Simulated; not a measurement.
Run report: CuO, single-point calculation (part 1 of 3)

CuO (C2/c, 4 atoms in the cell), computed with DFT r2SCAN, scalar-relativistic, plane waves, PAW, spin-polarised.

The structure derives from an entry of the Crystallography Open Database. Figures and captions count atoms from 1; the log counts them from 0 in places.

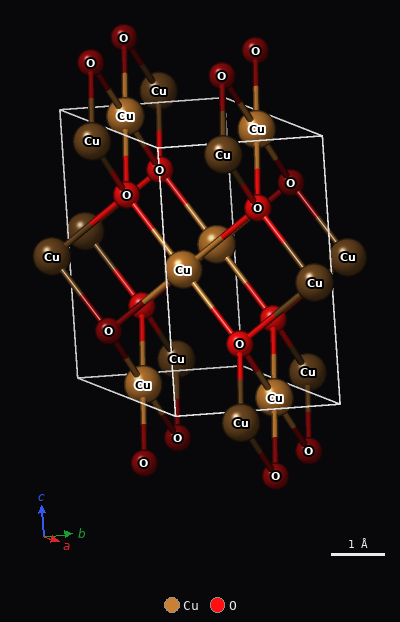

The input geometry (ball-and-stick view of the cell 2 times as large as that of the calculation, set on its symmetry axes, seen slightly off an axis; neighbours outside the cell are drawn fainter).

The input
```yaml
crystal:
  lattice:
    - [2.34185, -1.7113, 0.0]
    - [2.34185, 1.7113, 0.0]
    - [-0.8500274268, 0.0, 5.0578693947]
  atoms:
    - { symbol: Cu, position: [0.0, 0.5, 0.0], spin: 1.0 }
    - { symbol: Cu, position: [0.5, 0.0, 0.5], spin: 1.0 }
    - { symbol: O, position: [0.5816, 0.4184, 0.25] }
    - { symbol: O, position: [0.4184, 0.5816, 0.75] }
basis:
  ecutwfc: 500
kpoints:
  mp_grid: { grid: [6, 6, 4] }
hamiltonian:
  xc: r2scan
scf:
  occupations: { method: gaussian, width: 0.1 }
  lower_state_search: "off"
output:
  forces: true
  stress: true
  eigenvalues: true
  populations: true
magnetization:
  spin_polarized: true
```

Hardware: 1 thread of Arm Neoverse V1, 24 GiB of memory available, shared host.

Launched with:
```bash
dft run input.yaml --threads 1 --pin off --max-ram 2560MiB --backend cpu --events-out ev --progress --plain --runs-dir out
```

Output
```
Engine: dft, aarch64-unknown-linux-gnu
Pseudopotentials: kind: paw
Pseudopotential: Cu, paw, valence charge 19, recommended cutoff 500 eV (meta_gga), Cu.paw
Pseudopotential: O, paw, valence charge 6, recommended cutoff 500 eV (meta_gga), O.paw
Functional definition: r2SCAN
  parameter k0 = 0.174
  parameter k1 = 0.065
  parameter a1 = 4.9479
  exchange = r2scan_x(k0 = k0, k1 = k1, a1 = a1)
  correlation = r2scan_c
Crystal: 4 atoms, lattice volume = 40.540 Å³
Basis set: ecut = 500 eV, 1031 PW (Γ), exchange–correlation on 96×96×160 points (64 copies of the dense FFT grid, shifted against one another)
Bands: 32, of which v1, the nominal top of the filled ones, is band 25 counted from 1 (24 counted from 0)
Symmetry: 4 space group operations
Space group: C2/c (ITA 15), of the structure as read, at distance tolerance 3.4e-5 Å
Magnetic group: BNS 15.85 (UNI 92), of the structure as read, at distance tolerance 3.4e-5 Å
k-points: 47 of 144
Non-local potential: Cu, projectors of the file, l = 0: 3, l = 1: 2, l = 2: 3, l = 3: 1
Non-local potential: O, projectors of the file, l = 0: 2, l = 1: 2, l = 2: 1
PAW form: soft (Blöchl's): semilocal exchange-correlation on the pseudo side does not see the compensation charge
PAW frozen core: Cu, regenerated for the run's functional (the file was generated under x = pbe(κ = 0.804, μ = 0.2195149727645171), c = pbe(β = 0.06672455060314922))
PAW frozen core: O, regenerated for the run's functional (the file was generated under x = pbe(κ = 0.804, μ = 0.2195149727645171), c = pbe(β = 0.06672455060314922))
PAW one-centre angular grid: Cu, 590 points (default); XC on 160 Gauss nodes
PAW one-centre angular grid: O, 302 points (default); XC on 160 Gauss nodes
Initial density: superposition of atomic densities (chi_scale 0.1, normalization cell, long waves kept (reshape's long-wave potential 0.00 eV rms))
Starting moments: Σ|m| = 2 μB on 2 of 4 sites
Initial wavefunctions: pseudopotential atomic-orbital guess
Functional: x = r2scan, c = r2scan; τ floored in thin density (d = 2e-4 eV/Å³)
iter 1 solved again at ethr=8.90e-4 eV; its pass at ethr=3.10e-3 eV (dr2=4.45e-1 eV) is discarded
```
